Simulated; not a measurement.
**Single-point calculation of TiO$_{2}$**

System: TiO$_{2}$ (P4₂/mnm, 6 atoms in the cell).
Method: DFT PBEsol, scalar-relativistic, plane waves, PAW, no spin polarisation.

The structure derives from a Materials Project entry. Figures and captions count atoms from 1; the log counts them from 0 in places.

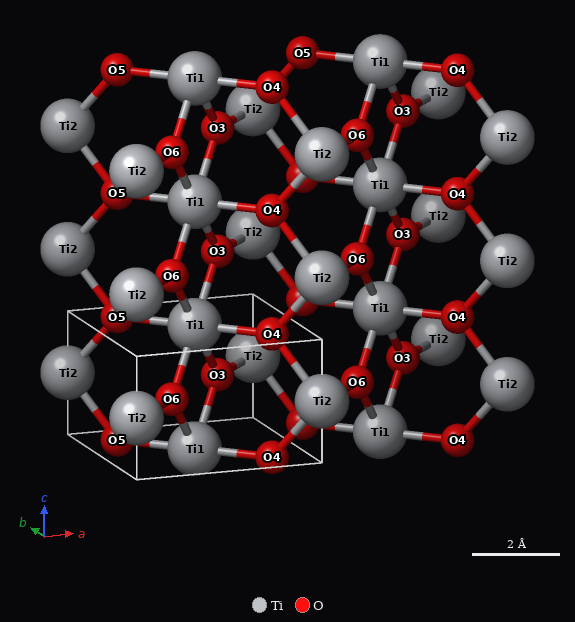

Figure 1. The input geometry (ball-and-stick view of the cell of the calculation, repeated 2 × 1 × 3, seen slightly off an axis; atoms are numbered from 1 in the order of the input).

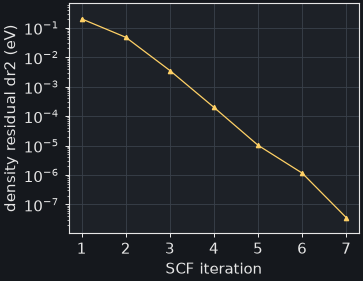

Figure 2. Convergence of the self-consistent field: density residual dr2 against the SCF iteration. The residual falls at every step.

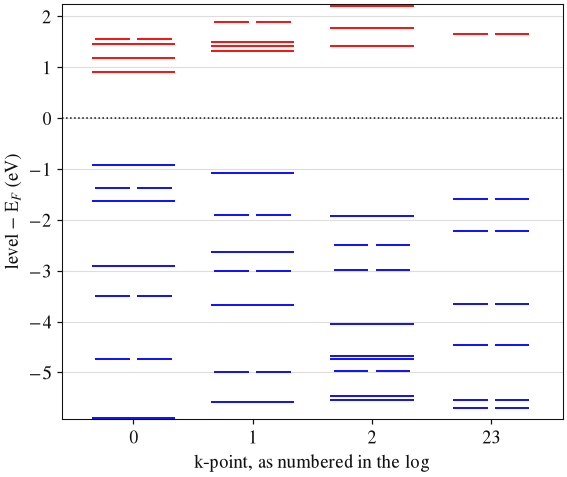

Figure 3. Kohn–Sham levels near the Fermi level (dotted) at the few k-points that the log prints; levels within 0.02 eV of each other stand side by side. Among these points the highest filled and lowest empty levels are 1.83 eV apart, which is the gap on the mesh.

The input and output of the run follow.

## Input
```yaml
crystal:
  lattice:
    - [4.59983732, 0.0, 0.0]
    - [0.0, 4.59983732, 0.0]
    - [0.0, 0.0, 2.95921356]
  atoms:
    - { symbol: Ti, position: [0.5, 0.5, 0.0] }
    - { symbol: Ti, position: [0.0, 0.0, 0.5] }
    - { symbol: O, position: [0.69567868, 0.69567868, 0.5] }
    - { symbol: O, position: [0.80432132, 0.19567868, 0.0] }
    - { symbol: O, position: [0.19567868, 0.80432132, 0.0] }
    - { symbol: O, position: [0.30432132, 0.30432132, 0.5] }
basis:
  ecutwfc: 420
kpoints:
  mp_grid: { grid: [4, 4, 6] }
hamiltonian:
  xc: pbesol
scf:
  occupations: { method: gaussian, width: 0.1 }
output:
  forces: true
  stress: true
  eigenvalues: true
```

Launched with:
```bash
dft run input.yaml --threads 4 --pin off --max-ram 10240MiB --backend cpu --events-out ev --progress --plain --runs-dir out
```

## Output
```
Engine: dft, aarch64-unknown-linux-gnu
Pseudopotentials: kind: paw
Pseudopotential: Ti, paw, valence charge 12, recommended cutoff 420 eV (normal), Ti.paw
Pseudopotential: O, paw, valence charge 6, recommended cutoff 420 eV (normal), O.paw
Functional definition: PBEsol
  exchange = pbesol_x
  correlation = pbesol_c
Crystal: 6 atoms, lattice volume = 62.613 Å³
Basis set: ecut = 420 eV, 1217 PW (Γ), exchange–correlation on 64×64×40 points (8 copies of the dense FFT grid, shifted against one another)
Bands: 30, of which v1, the nominal top of the filled ones, is band 24 counted from 1 (23 counted from 0)
Symmetry: 16 space group operations
Space group: P42/mnm (ITA 136), of the structure as read, at distance tolerance 4.0e-5 Å
k-points: 24 of 96
Non-local potential: Ti, projectors of the file, l = 0: 3, l = 1: 2, l = 2: 3, l = 3: 1
Non-local potential: O, projectors of the file, l = 0: 2, l = 1: 2, l = 2: 1
PAW form: soft (Blöchl's): semilocal exchange-correlation on the pseudo side does not see the compensation charge
PAW frozen core: Ti, regenerated for the run's functional, and the local potential with it (the file was generated under x = pbe(κ = 0.804, μ = 0.2195149727645171), c = pbe(β = 0.06672455060314922))
PAW frozen core: O, regenerated for the run's functional, and the local potential with it (the file was generated under x = pbe(κ = 0.804, μ = 0.2195149727645171), c = pbe(β = 0.06672455060314922))
PAW one-centre angular grid: Ti, 590 points (default); XC on 64 Gauss nodes
PAW one-centre angular grid: O, 110 points (default); XC on 64 Gauss nodes
Initial density: superposition of atomic densities (neutral atoms: chi_scale 0, normalization atom), corrected by the library's trained network
Initial wavefunctions: pseudopotential atomic-orbital guess
Functional: x = pbesol(κ = 0.804, μ = 0.12345679012345678), c = pbesol(β = 0.046)
SCF iter   1: F=—  HF=-7199.642047 eV  |F-HF|=—  |Δ(HF+E_count)|=         —  Δρ=1.94e-2  dr2=1.99e-1  ethr=1.77e-3  ⟨swp⟩=4.8  Hψ=2860  notcnv=0
preconditioner: auto → Resta (q_TF=auto, 2.610 Å⁻¹)  ε∞=9.2  [insulator: Δε(μ)=1.644 eV  Ē_g=9.290 eV  σ=0.100 eV  W_gap=1.00  n_scr=18 (ndim 8)  ℏωp=26.5 eV  f_vac=0.019  D(μ)=0.00/eV (n_scr^D=0)  ε∞_Penn≈9.2]
SCF iter   2: F=—  HF=-7199.608516 eV  |F-HF|=—  |Δ(HF+E_count)|=   3.35e-2  Δρ=9.10e-3  dr2=4.72e-2  ethr=4.15e-4  ⟨swp⟩=2.1  Hψ=1296  notcnv=0  defer=37
SCF iter   3: F=—  HF=-7199.600232 eV  |F-HF|=—  |Δ(HF+E_count)|=   8.28e-3  Δρ=2.63e-3  dr2=3.52e-3  ethr=9.84e-5  ⟨swp⟩=2.0  Hψ=1073  notcnv=0  defer=37
SCF iter   4: F=—  HF=-7199.599594 eV  |F-HF|=—  |Δ(HF+E_count)|=   6.39e-4  Δρ=6.58e-4  dr2=1.97e-4  ethr=7.33e-6  ⟨swp⟩=2.0  Hψ=1200  notcnv=0  defer=37
SCF iter   5: F=—  HF=-7199.599637 eV  |F-HF|=—  |Δ(HF+E_count)|=   4.37e-5  Δρ=1.20e-4  dr2=1.02e-5  ethr=4.11e-7  ⟨swp⟩=2.8  Hψ=1069  notcnv=0  defer=37
SCF iter   6: F=—  HF=-7199.599519 eV  |F-HF|=—  |Δ(HF+E_count)|=   1.19e-4  Δρ=4.70e-5  dr2=1.16e-6  ethr=2.13e-8  ⟨swp⟩=2.0  Hψ=1225  notcnv=0  defer=37
SCF iter   7: F=-7199.599519 eV  HF=-7199.599519 eV  |F-HF|=1.83e-8  |Δ(HF+E_count)|=   1.77e-7  Δρ=6.98e-6  dr2=3.58e-8  ethr=2.08e-10  ⟨swp⟩=6.5  Hψ=3161  notcnv=0
SCF 1 converged in 7 iterations: F = -7199.599519 eV  dr2 = 3.58e-8
  greatest PAW one-centre occupation: 0.999 electrons in one spin orbital (limit 2), on the Ti atom at site 1 (counted from 0), in its partial waves of l = 0
SCF converged after 7 iterations
Free energy (F): -7199.599519 eV
Harris-Foulkes:  -7199.599519 eV  (|F-HF|=1.83e-8)
Internal energy: -7199.599519 eV  (E = F + TS)
E sigma→0 (E₀):  -7199.599519 eV
Fermi energy:    9.897250 eV
--- Per-component energies (eV) ---
  E_band       = -396.012606
  E_kinetic    = 1242.493775
  E_local      = -3084.062287  (includes V_loc(G=0)·N_el)
  E_nonlocal   = 200.047414
  E_hartree    = 1169.633564
  E_xc         = -486.642375
  E_vxc        = -619.448389  (∫ρ·V_xc dr)
  E_paw        = -2648.404369  (= ΣΔE_a)
  E_vpaw       = -474.322989  (= ΣTr[D̂ρ^β])
  E_aug_tail   = 0.010055  (compensation charges beyond the density's cutoff)
  E_ewald      = -3593.095216
  E_core_change = 0.419920  (= ΣΔE_core)
  E_smearing   = -0.000000  (= −TS)
  E_closure    = 0.000000  (closes the sum)
  Σ components = -7199.599519   (vs F -7199.599519, Δ=0.00e0)
--- Forces (eV/Å), atoms counted from 1 ---
  atom   1  Ti    -0.00000000    -0.00000000    -0.00000000
  atom   2  Ti     0.00000000    -0.00000000     0.00000000
  atom   3  O     -0.04889199    -0.04889199     0.00000000
  atom   4  O      0.04889199    -0.04889199    -0.00000000
  atom   5  O     -0.04889199     0.04889199     0.00000000
  atom   6  O      0.04889199     0.04889199    -0.00000000
  max |Σ_I F_I| component: 1.39e-17 eV/Å
--- Stress (GPa, compression-positive) ---
       -2.127495       0.000000       0.000000
        0.000000      -2.127495       0.000000
        0.000000       0.000000      -4.095099
  P = ⅓ Tr σ = -2.7834 GPa (-27.834 kbar)
--- Band table (eV; the first three rows and the last of 24) ---
  k-point 0: bands = ["-47.6400", "-47.6226", "-24.0720", "-24.0720", "-23.9045", "-23.9045", "-23.8675", "-23.8321", "-9.1595", "-7.9632", "-7.2179", "-7.2179", "3.1514", "3.5973", "3.9926", "5.1540", "5.1540", "6.3963", "6.3963", "6.9851", "8.2770", "8.5261", "8.5261", "8.9825", "10.8121", "11.0876", "11.3574", "11.4550", "11.4550", "13.3914"]
  k-point 1: bands = ["-47.6285", "-47.6133", "-24.0418", "-24.0418", "-23.9827", "-23.9536", "-23.8994", "-23.8994", "-8.8753", "-7.8081", "-7.3486", "-7.3486", "3.5452", "3.8905", "4.3126", "4.9059", "4.9059", "6.2285", "6.8825", "6.8825", "7.2686", "7.9961", "7.9961", "8.8165", "11.2110", "11.3230", "11.3891", "11.7889", "11.7889", "13.3409"]
  k-point 2: bands = ["-47.6045", "-47.5957", "-24.2055", "-24.1903", "-23.9752", "-23.9752", "-23.8947", "-23.8947", "-8.2243", "-7.6083", "-7.6083", "-7.5665", "4.3570", "4.4373", "4.9179", "4.9179", "5.1705", "5.2253", "5.8581", "6.9204", "6.9204", "7.3973", "7.3973", "7.9739", "11.3135", "11.6769", "12.1072", "12.3743", "12.3743", "12.7317"]
  k-point 23: bands = ["-47.5895", "-47.5895", "-24.3085", "-24.3085", "-23.9303", "-23.9303", "-23.9077", "-23.9077", "-7.8319", "-7.8319", "-7.5482", "-7.5482", "4.1932", "4.1932", "4.3602", "4.3602", "5.4345", "5.4345", "6.2336", "6.2336", "7.6781", "7.6781", "8.3049", "8.3049", "11.5572", "11.5572", "12.1606", "12.1606", "12.1838", "12.1838"]
```

## Summary

- outcome: converged
- space group (tolerance 0.01 Å): P4₂/mnm (136)
- electrons treated: 48
- free energy: −7199.5995 eV
- Fermi energy: 9.897 eV
- gap on the k-point mesh: 1.83 eV
- pressure: −2.78 GPa
- largest force (length of the vector): 0.069 eV/Å
- hardware: 4 threads of Arm Neoverse V1, 24 GiB of memory available, shared host
- wall time: 1.4 s (CPU time 3.3 s)
- peak memory: 0.37 GiB
